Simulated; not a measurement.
# Al2O3 (R-3c): the host for defect calculations, part 3 of 3

Aim: the runs on the perfect crystal Al2O3 (R-3c) that a defect calculation needs first.

Plane-wave PAW DFT, PBE; single point of the host's primitive cell on a dense mesh (the session's first sound run).

So far: The structure; Primitive cell on a dense mesh; Self-consistent run; Defect free supercell relaxed from its symmetric sites.

## Step 5: Defect free supercell relaxed from displaced atoms

This step: plane-wave PAW DFT, PBE; relaxation of the defect-free supercell from random displacements, a test of the host's stability.

pristine.rattled/input.yaml

```yaml
crystal:
  lattice:
    - [9.6171201385, 0.0, 0.0]
    - [-4.8085600693, 8.3286703512, 0.0]
    - [0.0, 0.0, 13.1248717718]
  atoms:
    - { symbol: Al, position: [0.0, 0.0, 0.6478754361] }
    - { symbol: Al, position: [0.1666666666, 0.3333333334, 0.3145421028] }
    - { symbol: Al, position: [0.3333333334, 0.1666666666, 0.9812087694] }
    - { symbol: Al, position: [0.0, 0.0, 0.8521245639] }
    - { symbol: Al, position: [0.1666666666, 0.3333333334, 0.5187912306] }
    - { symbol: Al, position: [0.3333333334, 0.1666666666, 0.1854578972] }
    - { symbol: Al, position: [0.0, 0.0, 0.1478754361] }
    - { symbol: Al, position: [0.1666666666, 0.3333333334, 0.8145421028] }
    - { symbol: Al, position: [0.3333333334, 0.1666666666, 0.4812087694] }
    - { symbol: Al, position: [0.0, 0.0, 0.3521245639] }
    - { symbol: Al, position: [0.1666666666, 0.3333333334, 0.0187912306] }
    - { symbol: Al, position: [0.3333333334, 0.1666666666, 0.6854578972] }
    - { symbol: O, position: [0.0135844681, 0.3333333334, 0.4166666667] }
    - { symbol: O, position: [0.1802511348, 0.1666666666, 0.0833333333] }
    - { symbol: O, position: [0.3469178014, 0.0, 0.75] }
    - { symbol: O, position: [0.0135844681, 0.1802511348, 0.9166666667] }
    - { symbol: O, position: [0.1802511348, 0.0135844681, 0.5833333333] }
    - { symbol: O, position: [0.3469178014, 0.3469178014, 0.25] }
    - { symbol: O, position: [0.1530821986, 0.1530821986, 0.75] }
    - { symbol: O, position: [0.3197488652, 0.4864155319, 0.4166666667] }
    - { symbol: O, position: [0.4864155319, 0.3197488652, 0.0833333333] }
    - { symbol: O, position: [0.0, 0.3469178014, 0.75] }
    - { symbol: O, position: [0.1666666666, 0.1802511348, 0.4166666667] }
    - { symbol: O, position: [0.3333333334, 0.0135844681, 0.0833333333] }
    - { symbol: O, position: [0.0, 0.1530821986, 0.25] }
    - { symbol: O, position: [0.1666666666, 0.4864155319, 0.9166666667] }
    - { symbol: O, position: [0.3333333334, 0.3197488652, 0.5833333333] }
    - { symbol: O, position: [0.1530821986, 0.0, 0.25] }
    - { symbol: O, position: [0.3197488652, 0.3333333334, 0.9166666667] }
    - { symbol: O, position: [0.4864155319, 0.1666666666, 0.5833333333] }
[... 84 atom lines left out ...]
    - { symbol: O, position: [0.5, 0.6530821985, 0.25] }
    - { symbol: O, position: [0.6666666666, 0.9864155319, 0.9166666667] }
    - { symbol: O, position: [0.8333333333, 0.8197488652, 0.5833333333] }
    - { symbol: O, position: [0.6530821985, 0.5, 0.25] }
    - { symbol: O, position: [0.8197488652, 0.8333333333, 0.9166666667] }
    - { symbol: O, position: [0.9864155319, 0.6666666666, 0.5833333333] }
basis:
  ecutwfc: 420
  xc_grid: 2
hamiltonian:
  xc: pbe
kpoints:
  mp_grid: { grid: [1, 1, 1] }
scf:
  occupations: { method: fermi_dirac, width: 0.01 }
  max_iter: 80
output:
  forces: true
relax:
  f_tol: 0.01
  max_steps: 120
  random_displacement: { amplitude: 0.08, seed: 57 }
checkpoint:
  write: "../pristine.rattled.run"
  compress: false
  write_wavefunctions: false
  write_every: 100000
```

The run is started by

```bash
> dft run input.yaml --threads 4 --pin off --max-ram 7536MiB --backend cpu --events-out ev --progress --plain --runs-dir out
```

Numbers of over 12 decimals in the logs are rounded to 6 here.

The log of the run:

```text
[...]
Crystal: 120 atoms, lattice volume = 1051.274 Å³
Basis set: ecut = 420 eV, 20497 PW (Γ), exchange–correlation on 144×144×180 points (8 copies of the dense FFT grid, shifted against one another)
Bands: 408, of which v1, the nominal top of the filled ones, is band 288 counted from 1 (287 counted from 0)
Symmetry: 1 space group operations
k-points: 1
[...]
SCF iter   1: F=—  HF=-66827.532553 eV  |F-HF|=—  |Δ(HF+E_count)|=         —  Δρ=1.76e-3  dr2=2.56e-2  ethr=1.77e-3  ⟨swp⟩=7.0  Hψ=1970  notcnv=0  defer=54
[...]
SCF iter   6: F=-66827.551483 eV  HF=-66827.551484 eV  |F-HF|=7.13e-7  |Δ(HF+E_count)|=   1.46e-6  Δρ=1.30e-5  dr2=1.27e-6  ethr=4.34e-10  ⟨swp⟩=4.0  Hψ=1154  notcnv=0
SCF 1 converged in 6 iterations: F = -66827.551483 eV  dr2 = 1.27e-6
[...]
relax step   1: F+E_penalty+E_count = -66827.55148312 eV  Δ(F+E_penalty+E_count) = +0.000e0 eV  max|allowed force component| = 2.680e0 eV/Å  Δτ_max = 0.0000 Å  (6 SCF iters, dr2 threshold 2.50e-6 eV, accepted)
[... the SCF cycles and remarks between the steps are left out from here to the last step ...]
relax step   2: F+E_penalty+E_count = -66832.17178641 eV  Δ(F+E_penalty+E_count) = -4.620e0 eV  max|allowed force component| = 1.717e0 eV/Å  Δτ_max = 0.0710 Å  (6 SCF iters, dr2 threshold 1.00e-4 eV, accepted)
relax step   3: F+E_penalty+E_count = -66834.81089145 eV  Δ(F+E_penalty+E_count) = -2.639e0 eV  max|allowed force component| = 4.153e-2 eV/Å  Δτ_max = 0.0880 Å  (6 SCF iters, dr2 threshold 1.00e-4 eV, accepted)
relax step   4: F+E_penalty+E_count = -66834.81090531 eV  Δ(F+E_penalty+E_count) = -1.386e-5 eV  max|allowed force component| = 4.159e-2 eV/Å  Δτ_max = 0.0000 Å  (4 SCF iters, accepted)
relax step   5: F+E_penalty+E_count = -66834.81229312 eV  Δ(F+E_penalty+E_count) = -1.388e-3 eV  max|allowed force component| = 9.709e-4 eV/Å  Δτ_max = 0.0035 Å  (5 SCF iters, dr2 threshold 1.08e-7 eV, accepted)
[...]
SCF iter   3: F=-66834.812293 eV  HF=-66834.812293 eV  |F-HF|=2.95e-9  |Δ(HF+E_count)|=   2.02e-9  Δρ=1.10e-6  dr2=1.16e-8  ethr=5.41e-12  ⟨swp⟩=1.0  Hψ=986  notcnv=0
SCF 6 converged in 3 iterations: F = -66834.812293 eV  dr2 = 1.16e-8
relax step   6: F+E_penalty+E_count = -66834.81229314 eV  Δ(F+E_penalty+E_count) = -1.954e-8 eV  max|allowed force component| = 9.674e-4 eV/Å  Δτ_max = 0.0000 Å  (3 SCF iters, accepted)
SCF converged after 3 iterations
Free energy (F): -66834.812293 eV
[...]
Internal energy: -66834.812293 eV  (E = F + TS)
E sigma→0 (E₀):  -66834.812293 eV
Fermi energy:    10.290285 eV
[...]
--- Forces (eV/Å), atoms counted from 1 ---
  atom   1  Al     0.00020474     0.00000343     0.00000088
  atom   2  Al    -0.00071142    -0.00010359    -0.00041548
  atom   3  Al     0.00036891     0.00012955    -0.00061263
  atom   4  Al     0.00020509     0.00022744     0.00047215
  atom   5  Al     0.00013758     0.00071306    -0.00029641
  atom   6  Al    -0.00044381    -0.00040257    -0.00061801
  atom   7  Al     0.00008842    -0.00036852    -0.00070263
  atom   8  Al    -0.00018458     0.00041757     0.00004727
  atom   9  Al    -0.00008223     0.00005464    -0.00004098
  atom  10  Al     0.00024160     0.00003020    -0.00028920
  atom  11  Al    -0.00029896    -0.00034842     0.00006504
  atom  12  Al    -0.00031547    -0.00031857     0.00022137
  atom  13  O     -0.00011755    -0.00056486    -0.00004591
  atom  14  O     -0.00006451     0.00010220     0.00037029
  atom  15  O     -0.00006610    -0.00012491    -0.00019336
  atom  16  O      0.00038838    -0.00026923    -0.00011877
  atom  17  O     -0.00040535     0.00024147    -0.00001319
  atom  18  O      0.00007152     0.00031752    -0.00008155
  atom  19  O      0.00029381    -0.00018940    -0.00014718
  atom  20  O     -0.00012321     0.00017923     0.00012633
  atom  21  O     -0.00019961    -0.00013464     0.00014673
  atom  22  O      0.00000451    -0.00075604    -0.00009744
  atom  23  O      0.00047378     0.00016690    -0.00007444
  atom  24  O      0.00008931     0.00023871     0.00064495
  atom  25  O      0.00048624     0.00012360    -0.00021144
  atom  26  O     -0.00035860     0.00002341     0.00000959
  atom  27  O      0.00042027     0.00013998    -0.00002254
  atom  28  O      0.00002983     0.00006412    -0.00002432
  atom  29  O      0.00028145     0.00039840     0.00010592
  atom  30  O      0.00016275    -0.00006128    -0.00013824
  atom  31  Al     0.00042719     0.00020947    -0.00014469
  atom  32  Al     0.00009191    -0.00096738    -0.00024709
  atom  33  Al    -0.00022823    -0.00016421     0.00022895
  atom  34  Al    -0.00020357    -0.00030655     0.00038143
  atom  35  Al    -0.00030163    -0.00007785     0.00066652
  atom  36  Al     0.00004282     0.00015277    -0.00055592
  atom  37  Al     0.00020206    -0.00016785    -0.00060664
  atom  38  Al    -0.00023527    -0.00044140    -0.00018290
  atom  39  Al    -0.00064192    -0.00055895    -0.00033883
  atom  40  Al    -0.00019585     0.00026024    -0.00030010
[...]
atom 109  O     -0.00042690     0.00014918     0.00009801
  atom 110  O      0.00016178     0.00002450     0.00000687
  atom 111  O      0.00001215    -0.00003954     0.00023594
  atom 112  O      0.00011168     0.00007482    -0.00002894
  atom 113  O      0.00012103     0.00014589     0.00045371
  atom 114  O      0.00001282     0.00022691     0.00043578
  atom 115  O      0.00038894     0.00016983     0.00033470
  atom 116  O     -0.00054954    -0.00050765    -0.00047886
  atom 117  O     -0.00030767     0.00029640    -0.00010840
  atom 118  O      0.00000858    -0.00027753     0.00026287
  atom 119  O     -0.00027540     0.00008382    -0.00019975
  atom 120  O     -0.00000545    -0.00017392     0.00022507
  max |Σ_I F_I| component: 2.75e-5 eV/Å
--- Relaxed structure (6 steps of the walk, 6 accepted, 0 SCFs on fresh bases) ---
  F+E_penalty+E_count = -66834.81229314 eV   max|allowed force component| = 9.674e-4 eV/Å
  atoms:
    - { symbol: Al, position: [-0.000430, -0.000369, 0.648134] }
    - { symbol: Al, position: [0.166240, 0.332968, 0.314807] }
    - { symbol: Al, position: [0.332895, 0.166297, 0.981470] }
    - { symbol: Al, position: [-0.000437, -0.000369, 0.852441] }
    - { symbol: Al, position: [0.166227, 0.332961, 0.519115] }
    - { symbol: Al, position: [0.332910, 0.166307, 0.185778] }
    - { symbol: Al, position: [-0.000424, -0.000358, 0.148138] }
    - { symbol: Al, position: [0.166234, 0.332963, 0.814800] }
    - { symbol: Al, position: [0.332896, 0.166295, 0.481467] }
    - { symbol: Al, position: [-0.000439, -0.000368, 0.352446] }
    - { symbol: Al, position: [0.166244, 0.332977, 0.019108] }
    - { symbol: Al, position: [0.332904, 0.166301, 0.685776] }
    - { symbol: O, position: [0.013110, 0.332969, 0.416961] }
    - { symbol: O, position: [0.179779, 0.166304, 0.083620] }
    - { symbol: O, position: [0.346444, -0.000363, 0.750290] }
    - { symbol: O, position: [0.013111, 0.179846, 0.916952] }
    - { symbol: O, position: [0.179777, 0.013169, 0.583620] }
    - { symbol: O, position: [0.346442, 0.346505, 0.250292] }
    - { symbol: O, position: [0.152693, 0.152759, 0.750286] }
    - { symbol: O, position: [0.319362, 0.486090, 0.416957] }
    - { symbol: O, position: [0.486030, 0.319431, 0.083623] }
    - { symbol: O, position: [-0.000429, 0.346514, 0.750287] }
    - { symbol: O, position: [0.166226, 0.179836, 0.416959] }
    - { symbol: O, position: [0.332904, 0.013176, 0.083618] }
    - { symbol: O, position: [-0.000433, 0.152761, 0.250293] }
    - { symbol: O, position: [0.166245, 0.486099, 0.916953] }
    - { symbol: O, position: [0.332895, 0.319422, 0.583623] }
    - { symbol: O, position: [0.152697, -0.000361, 0.250288] }
    - { symbol: O, position: [0.319360, 0.332964, 0.916952] }
    - { symbol: O, position: [0.486023, 0.166297, 0.583622] }
    - { symbol: Al, position: [-0.000438, 0.499631, 0.648133] }
    - { symbol: Al, position: [0.166237, 0.832972, 0.314797] }
    - { symbol: Al, position: [0.332911, 0.666308, 0.981465] }
    - { symbol: Al, position: [-0.000421, 0.499642, 0.852440] }
    - { symbol: Al, position: [0.166235, 0.832962, 0.519102] }
    - { symbol: Al, position: [0.332899, 0.666297, 0.185776] }
    - { symbol: Al, position: [-0.000435, 0.499634, 0.148137] }
    - { symbol: Al, position: [0.166237, 0.832975, 0.814804] }
    - { symbol: Al, position: [0.332908, 0.666303, 0.481469] }
    - { symbol: Al, position: [-0.000428, 0.499631, 0.352444] }
    - { symbol: Al, position: [0.166236, 0.832963, 0.019115] }
    - { symbol: Al, position: [0.332897, 0.666302, 0.685778] }
    - { symbol: O, position: [0.013107, 0.832966, 0.416952] }
    - { symbol: O, position: [0.179777, 0.666299, 0.083622] }
    - { symbol: O, position: [0.346439, 0.499632, 0.750286] }
    - { symbol: O, position: [0.013110, 0.679840, 0.916956] }
    - { symbol: O, position: [0.179774, 0.513173, 0.583623] }
    - { symbol: O, position: [0.346446, 0.846509, 0.250282] }
    - { symbol: O, position: [0.152694, 0.652765, 0.750289] }
    - { symbol: O, position: [0.319360, 0.986089, 0.416951] }
    - { symbol: O, position: [0.486031, 0.819429, 0.083616] }
    - { symbol: O, position: [-0.000434, 0.846509, 0.750286] }
    - { symbol: O, position: [0.166236, 0.679839, 0.416952] }
    - { symbol: O, position: [0.332910, 0.513180, 0.083622] }
    - { symbol: O, position: [-0.000433, 0.652759, 0.250285] }
    - { symbol: O, position: [0.166229, 0.986089, 0.916955] }
    - { symbol: O, position: [0.332898, 0.819423, 0.583620] }
    - { symbol: O, position: [0.152695, 0.499638, 0.250294] }
    - { symbol: O, position: [0.319362, 0.832971, 0.916955] }
    - { symbol: O, position: [0.486028, 0.666304, 0.583620] }
    - { symbol: Al, position: [0.499566, -0.000369, 0.648132] }
    - { symbol: Al, position: [0.666238, 0.332968, 0.314800] }
    - { symbol: Al, position: [0.832909, 0.166309, 0.981464] }
    - { symbol: Al, position: [0.499571, -0.000361, 0.852445] }
    - { symbol: Al, position: [0.666226, 0.332960, 0.519110] }
    - { symbol: Al, position: [0.832905, 0.166298, 0.185773] }
    - { symbol: Al, position: [0.499573, -0.000366, 0.148131] }
    - { symbol: Al, position: [0.666244, 0.332973, 0.814801] }
    - { symbol: Al, position: [0.832895, 0.166300, 0.481473] }
    - { symbol: Al, position: [0.499569, -0.000363, 0.352440] }
    - { symbol: Al, position: [0.666230, 0.332967, 0.019107] }
    - { symbol: Al, position: [0.832897, 0.166293, 0.685781] }
    - { symbol: O, position: [0.513107, 0.332967, 0.416956] }
    - { symbol: O, position: [0.679780, 0.166302, 0.083615] }
    - { symbol: O, position: [0.846442, -0.000369, 0.750290] }
    - { symbol: O, position: [0.513114, 0.179851, 0.916956] }
[...]
- { symbol: Al, position: [0.499564, 0.499633, 0.648134] }
    - { symbol: Al, position: [0.666230, 0.832966, 0.314799] }
    - { symbol: Al, position: [0.832905, 0.666300, 0.981469] }
    - { symbol: Al, position: [0.499571, 0.499634, 0.852439] }
    - { symbol: Al, position: [0.666242, 0.832971, 0.519109] }
    - { symbol: Al, position: [0.832900, 0.666304, 0.185775] }
    - { symbol: Al, position: [0.499571, 0.499637, 0.148136] }
    - { symbol: Al, position: [0.666228, 0.832962, 0.814797] }
    - { symbol: Al, position: [0.832899, 0.666292, 0.481464] }
    - { symbol: Al, position: [0.499568, 0.499632, 0.352447] }
    - { symbol: Al, position: [0.666247, 0.832976, 0.019106] }
    - { symbol: Al, position: [0.832902, 0.666301, 0.685771] }
[...]
- { symbol: O, position: [0.652695, 0.652758, 0.750284] }
    - { symbol: O, position: [0.819355, 0.986093, 0.416958] }
    - { symbol: O, position: [0.986030, 0.819430, 0.083623] }
    - { symbol: O, position: [0.499565, 0.846507, 0.750288] }
    - { symbol: O, position: [0.666235, 0.679841, 0.416952] }
    - { symbol: O, position: [0.832900, 0.513172, 0.083618] }
    - { symbol: O, position: [0.499564, 0.652758, 0.250287] }
    - { symbol: O, position: [0.666244, 0.986099, 0.916955] }
    - { symbol: O, position: [0.832903, 0.819424, 0.583620] }
    - { symbol: O, position: [0.652695, 0.499636, 0.250288] }
    - { symbol: O, position: [0.819363, 0.832966, 0.916956] }
    - { symbol: O, position: [0.986027, 0.666299, 0.583616] }
```

Elapsed: 38 s, on 4 threads of Intel Xeon Platinum 8259CL at 2.50GHz (Skylake/Cascade Lake), shared host; peak memory 1.6 GiB; 2.3 min of CPU time.

Relaxation path:

| step | energy less that of the first step (eV) | largest force component (eV/Å) |
| --- | --- | --- |
| 1 | 0.0000 | 2.6797 |
| 2 | -4.6203 | 1.7166 |
| 3 | -7.2594 | 0.0415 |
| 4 | -7.2594 | 0.0416 |
| 5 | -7.2608 | 0.0010 |
| 6 | -7.2608 | 0.0010 |

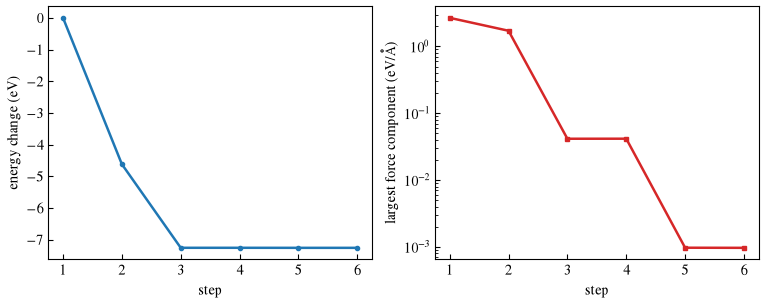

Energy and largest force along the relaxation.

The relaxation ends 61 meV an atom lower than the displaced start, with a largest force component of 9.7e-4 eV/Å.

## Step 6: Outcome

| Property | Result |
| --- | --- |
| supercell relaxed in its symmetry less the displaced and relaxed one | 0.000 eV |
| energy an atom at the zone centre alone less that on the dense mesh | 0.004 eV |

**Reading.** Step 5: The energy fell by 7.261 eV from the randomly displaced start; the atoms end within 0.005 Å of the sites as typed, once the mean shift is taken out. The displaced cell ends within 0.01 eV of the symmetric one relaxed in its symmetry, so no lower structure shows in this supercell. All at zero temperature.

[Logs are printed without paths, hosts, clocks, repeated set-up lines and the standing remarks that a program may print on its own settings, such as how far it seeks lower states.]

[Hosts, paths, dates, database ids (printed as entryN), source tags and the programs' standing remarks are cut or masked in the printed files.]

[Runs of the host that timed out are not shown.]

[For some hosts the program warned that the k-mesh of the response run may be too coarse for force constants and the static dielectric constant; such warnings are not always shown.]
